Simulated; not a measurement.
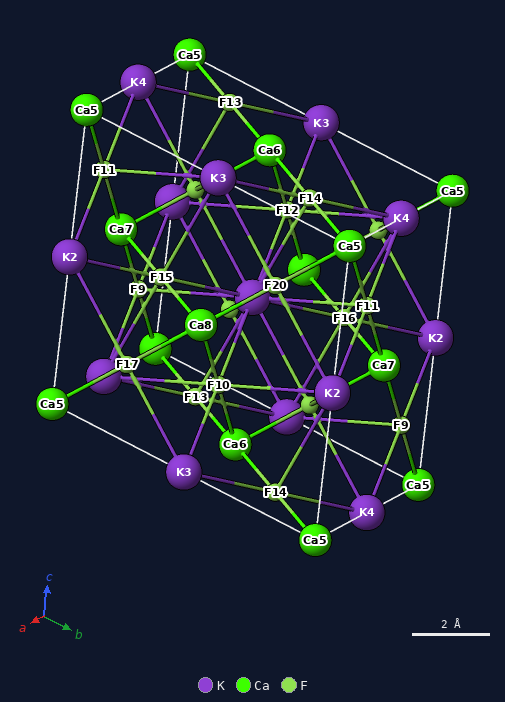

Figure 1. The structure (ball-and-stick view of the cell of the calculation, seen slightly off an axis; atoms are numbered from 1 in the order of the input).

**Single-point calculation, with input and output: KCaF$_{3}$**

The run: single-point calculation of KCaF$_{3}$ (20 atoms in the cell). Method and program: DFT PBE, scalar-relativistic, plane waves, PAW, no spin polarisation.

The structure derives from a Materials Project entry. It belongs to a series of runs on one base structure; here: the perfect crystal in a cell of 20 atoms. Figures and captions count atoms from 1; the log counts them from 0 in places.

### Input file
```yaml
crystal:
  lattice:
    - [-4.4780305508, 4.4780305508, 4.4780305508]
    - [4.4780305508, -4.4780305508, 4.4780305508]
    - [4.4780305508, 4.4780305508, -4.4780305508]
  atoms:
    - { symbol: K, position: [0.5, 0.5, 0.5] }
    - { symbol: K, position: [0.0, 0.0, 0.5] }
    - { symbol: K, position: [0.0, 0.5, 0.0] }
    - { symbol: K, position: [0.5, 0.0, 0.0] }
    - { symbol: Ca, position: [0.0, 0.0, 0.0] }
    - { symbol: Ca, position: [0.5, 0.5, 0.0] }
    - { symbol: Ca, position: [0.5, 0.0, 0.5] }
    - { symbol: Ca, position: [0.0, 0.5, 0.5] }
    - { symbol: F, position: [0.25, 0.0, 0.25] }
    - { symbol: F, position: [0.75, 0.5, 0.25] }
    - { symbol: F, position: [0.75, 0.0, 0.75] }
    - { symbol: F, position: [0.25, 0.5, 0.75] }
    - { symbol: F, position: [0.25, 0.25, 0.0] }
    - { symbol: F, position: [0.75, 0.75, 0.0] }
    - { symbol: F, position: [0.75, 0.25, 0.5] }
    - { symbol: F, position: [0.25, 0.75, 0.5] }
    - { symbol: F, position: [0.0, 0.25, 0.25] }
    - { symbol: F, position: [0.5, 0.75, 0.25] }
    - { symbol: F, position: [0.5, 0.25, 0.75] }
    - { symbol: F, position: [0.0, 0.75, 0.75] }
basis:
  ecutwfc: 420
  xc_grid: 2
kpoints:
  mp_grid: { grid: [2, 2, 2], shift: [0.5, 0.5, 0.5] }
hamiltonian:
  xc: pbe
scf:
  occupations: { method: gaussian, width: 0.02 }
output:
  forces: true
  stress: true
  eigenvalues: true
  write_density: true
  write_potential: true
  elf: true
  volumetric_format: npy
```

Launched with:
```bash
dft run input.yaml --threads 8 --pin off --max-ram 14336MiB --backend cpu --events-out ev --progress --plain --runs-dir out
```

### Log
```
Engine: dft, aarch64-unknown-linux-gnu
Pseudopotentials: kind: paw
Pseudopotential: K, paw, valence charge 9, recommended cutoff 420 eV (normal), K.paw
Pseudopotential: Ca, paw, valence charge 10, recommended cutoff 420 eV (normal), Ca.paw
Pseudopotential: F, paw, valence charge 7, recommended cutoff 420 eV (normal), F.paw
Functional definition: PBE
  parameter kappa = 0.804
  parameter beta = 0.06672455060314922
  exchange = pbe_x(kappa = kappa, mu = beta*pi^2/3)
  correlation = pbe_c(beta = beta)
Crystal: 20 atoms, lattice volume = 359.187 Å³
Basis set: ecut = 420 eV, 6963 PW (Γ), exchange–correlation on 108×108×108 points (8 copies of the dense FFT grid, shifted against one another)
Bands: 100, of which v1, the nominal top of the filled ones, is band 80 counted from 1 (79 counted from 0)
Symmetry: 192 space group operations
Space group: Pm-3m (ITA 221), of the structure as read, at distance tolerance 7.1e-5 Å
k-points: 2 of 8
Non-local potential: K, projectors of the file, l = 0: 3, l = 1: 2, l = 2: 2
Non-local potential: Ca, projectors of the file, l = 0: 3, l = 1: 2, l = 2: 2
Non-local potential: F, projectors of the file, l = 0: 2, l = 1: 2, l = 2: 1
PAW form: soft (Blöchl's): semilocal exchange-correlation on the pseudo side does not see the compensation charge
PAW one-centre angular grid: K, 110 points (default); XC on 64 Gauss nodes
PAW one-centre angular grid: Ca, 110 points (default); XC on 64 Gauss nodes
PAW one-centre angular grid: F, 110 points (default); XC on 64 Gauss nodes
Initial density: superposition of atomic densities (neutral atoms: chi_scale 0, normalization atom), corrected by the library's trained network
Initial wavefunctions: pseudopotential atomic-orbital guess
Functional: x = pbe(κ = 0.804, μ = 0.2195149727645171), c = pbe(β = 0.06672455060314922)
SCF iter   1: F=—  HF=-23154.327969 eV  |F-HF|=—  |Δ(HF+E_count)|=         —  Δρ=4.01e-4  dr2=2.13e-4  ethr=1.77e-3  ⟨swp⟩=10.5  Hψ=1013  notcnv=0
preconditioner: auto → Resta (q_TF=auto, 2.384 Å⁻¹)  ε∞=2.9  [insulator: Δε(μ)=6.902 eV  Ē_g=17.255 eV  σ=0.020 eV  W_gap=1.00  n_scr=78 (ndim 8)  ℏωp=23.5 eV  f_vac=0.116  D(μ)=0.00/eV (n_scr^D=0)  ε∞_Penn≈2.9]
SCF iter   2: F=—  HF=-23154.332013 eV  |F-HF|=—  |Δ(HF+E_count)|=   4.04e-3  Δρ=2.39e-4  dr2=1.13e-4  ethr=1.33e-7  ⟨swp⟩=3.5  Hψ=514  notcnv=0  defer=10
SCF iter   3: F=—  HF=-23154.332470 eV  |F-HF|=—  |Δ(HF+E_count)|=   4.57e-4  Δρ=1.08e-4  dr2=3.95e-5  ethr=7.09e-8  ⟨swp⟩=2.0  Hψ=264  notcnv=0  defer=10
SCF iter   4: F=—  HF=-23154.332803 eV  |F-HF|=—  |Δ(HF+E_count)|=   3.33e-4  Δρ=2.15e-5  dr2=1.97e-6  ethr=2.47e-8  ⟨swp⟩=2.0  Hψ=264  notcnv=0  defer=10
SCF iter   5: F=—  HF=-23154.332806 eV  |F-HF|=—  |Δ(HF+E_count)|=   2.86e-6  Δρ=1.01e-5  dr2=2.87e-7  ethr=1.23e-9  ⟨swp⟩=2.5  Hψ=323  notcnv=0  defer=10
SCF iter   6: F=-23154.332807 eV  HF=-23154.332807 eV  |F-HF|=4.86e-9  |Δ(HF+E_count)|=   5.20e-7  Δρ=1.19e-6  dr2=3.74e-9  ethr=6.25e-11  ⟨swp⟩=12.5  Hψ=1429  notcnv=0
SCF 1 converged in 6 iterations: F = -23154.332807 eV  dr2 = 3.74e-9
  greatest PAW one-centre occupation: 0.995 electrons in one spin orbital (limit 2), on the Ca atom at site 7 (counted from 0), in its partial waves of l = 0
```

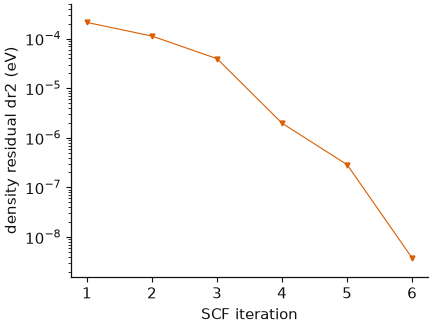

Figure 2. Convergence of the self-consistent field: density residual dr2 against the SCF iteration. The residual falls at every step.

```
SCF converged after 6 iterations
Free energy (F): -23154.332807 eV
Harris-Foulkes:  -23154.332807 eV  (|F-HF|=4.86e-9)
Internal energy: -23154.332807 eV  (E = F + TS)
E sigma→0 (E₀):  -23154.332807 eV
Fermi energy:    4.625465 eV
--- Per-component energies (eV) ---
  E_band       = -1460.185138
  E_kinetic    = 4617.369336
  E_local      = -12970.779537  (includes V_loc(G=0)·N_el)
  E_nonlocal   = 1184.006138
  E_hartree    = 4730.146517
  E_xc         = -2058.809069
  E_vxc        = -2586.134807  (∫ρ·V_xc dr)
  E_paw        = -8966.160452  (= ΣΔE_a)
  E_vpaw       = -1164.962719  (= ΣTr[D̂ρ^β])
  E_aug_tail   = 0.024781  (compensation charges beyond the density's cutoff)
  E_ewald      = -9690.130522
  E_smearing   = -0.000000  (= −TS)
  E_closure    = 0.000000  (closes the sum)
  Σ components = -23154.332807   (vs F -23154.332807, Δ=0.00e0)
--- Forces (eV/Å), atoms counted from 1 ---
  atom   1  K      0.00000000    -0.00000000     0.00000000
  atom   2  K      0.00000000    -0.00000000     0.00000000
  atom   3  K      0.00000000     0.00000000     0.00000000
  atom   4  K      0.00000000     0.00000000     0.00000000
  atom   5  Ca     0.00000000     0.00000000    -0.00000000
  atom   6  Ca     0.00000000    -0.00000000    -0.00000000
  atom   7  Ca     0.00000000    -0.00000000    -0.00000000
  atom   8  Ca     0.00000000    -0.00000000    -0.00000000
  atom   9  F     -0.00000000     0.00000000     0.00000000
  atom  10  F     -0.00000000     0.00000000     0.00000000
  atom  11  F     -0.00000000     0.00000000     0.00000000
  atom  12  F     -0.00000000     0.00000000     0.00000000
  atom  13  F     -0.00000000     0.00000000     0.00000000
  atom  14  F     -0.00000000     0.00000000     0.00000000
  atom  15  F     -0.00000000     0.00000000     0.00000000
  atom  16  F      0.00000000     0.00000000     0.00000000
  atom  17  F      0.00000000     0.00000000    -0.00000000
  atom  18  F      0.00000000    -0.00000000     0.00000000
  atom  19  F      0.00000000    -0.00000000    -0.00000000
  atom  20  F      0.00000000    -0.00000000    -0.00000000
  max |Σ_I F_I| component: 7.75e-28 eV/Å
--- Stress (GPa, compression-positive) ---
       -0.039797       0.000000       0.000000
        0.000000      -0.039797       0.000000
        0.000000       0.000000      -0.039797
  P = ⅓ Tr σ = -0.0398 GPa (-0.398 kbar)
--- Band table (eV) ---
  k-point 0: bands = ["-34.2993", "-34.2993", "-34.2993", "-34.2993", "-25.5211", "-25.5211", "-25.5211", "-25.5211", "-18.2286", "-18.2286", "-18.2286", "-18.2286", "-18.1792", "-18.1792", "-18.1792", "-18.1792", "-18.1792", "-18.1792", "-18.1792", "-18.1792", "-15.0732", "-15.0732", "-15.0732", "-15.0732", "-15.0635", "-15.0635", "-15.0635", "-15.0635", "-15.0635", "-15.0635", "-15.0635", "-15.0635", "-9.0010", "-9.0010", "-9.0010", "-9.0010", "-9.0010", "-9.0010", "-9.0010", "-9.0010", "-8.9827", "-8.9827", "-8.9827", "-8.9827", "-0.0763", "-0.0763", "-0.0763", "-0.0763", "0.1827", "0.1827", "0.1827", "0.1827", "0.1827", "0.1827", "0.1827", "0.1827", "0.2383", "0.2383", "0.2383", "0.2383", "0.3498", "0.3498", "0.3498", "0.3498", "0.3498", "0.3498", "0.3498", "0.3498", "0.9143", "0.9143", "0.9143", "0.9143", "0.9143", "0.9143", "0.9143", "0.9143", "0.9851", "0.9851", "0.9851", "0.9851", "9.2578", "9.2578", "9.2578", "9.2578", "10.6437", "10.6437", "10.6437", "10.6437", "10.6437", "10.6437", "10.6437", "10.6437", "10.7338", "10.7338", "10.7338", "10.7338", "11.1538", "11.1538", "11.1538", "11.1538"]
  k-point 1: bands = ["-34.3041", "-34.2993", "-34.2993", "-34.2945", "-25.5242", "-25.5210", "-25.5210", "-25.5181", "-18.4008", "-18.4008", "-18.3986", "-18.3986", "-18.2008", "-18.2000", "-18.2000", "-18.1924", "-17.9780", "-17.9412", "-17.9412", "-17.9067", "-15.4492", "-15.4492", "-15.4446", "-15.4446", "-15.0702", "-15.0667", "-15.0667", "-15.0634", "-14.7296", "-14.7296", "-14.7270", "-14.7270", "-9.0248", "-9.0248", "-9.0084", "-9.0084", "-8.9991", "-8.9946", "-8.9946", "-8.9912", "-8.9773", "-8.9773", "-8.9686", "-8.9686", "-0.4302", "-0.2916", "-0.2916", "-0.1590", "-0.1179", "-0.0193", "-0.0193", "0.0776", "0.1115", "0.1115", "0.1624", "0.1624", "0.2407", "0.3371", "0.3371", "0.4443", "0.4443", "0.5382", "0.5382", "0.5776", "0.5776", "0.6006", "0.6954", "0.6954", "0.7081", "0.7081", "0.7393", "0.8336", "0.8336", "0.9658", "0.9658", "1.0039", "1.0039", "1.0167", "1.0167", "1.1727", "8.0782", "9.8812", "9.8812", "10.2431", "10.3596", "10.3596", "10.4284", "10.4284", "10.4974", "10.5530", "10.5530", "10.6476", "10.6829", "10.7371", "10.7371", "10.7868", "10.7868", "10.8197", "11.0138", "11.0138"]
```

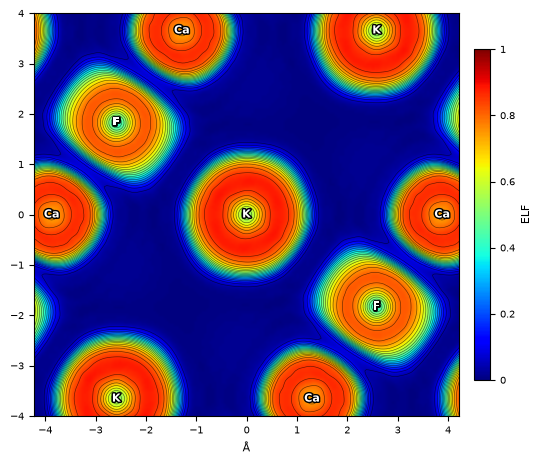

Figure 3. Electron localisation function on the (100) plane of the calculation cell. The section cuts through K, Ca and F sites. The strong features right at K and Ca lie inside the PAW spheres (semicore, d or f shells) and say nothing about bonding. Core electrons are frozen (PAW), so the fields are smoothed inside the atomic spheres.

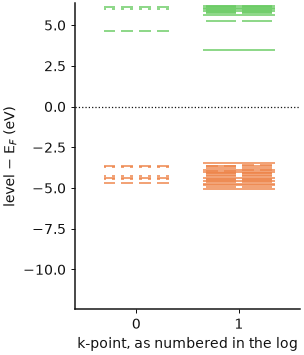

Figure 4. Kohn–Sham levels near the Fermi level (dotted) at the few k-points that the log prints; levels within 0.02 eV of each other stand side by side. Among these points the highest filled and lowest empty levels are 6.91 eV apart, which is the gap on the mesh.

### Summary

```tsv
quantity	value
outcome	converged
space group (tolerance 0.01 Å)	Pm-3m (221)
electrons treated	160
free energy	−23154.3328 eV
Fermi energy	4.625 eV
gap on the k-point mesh	6.91 eV
pressure	−0.04 GPa
largest force (length of the vector)	under 0.001 eV/Å
hardware	8 threads of Arm Neoverse V1, 24 GiB of memory available, shared host
wall time	1.3 s (CPU time 8.5 s)
peak memory	0.67 GiB
```
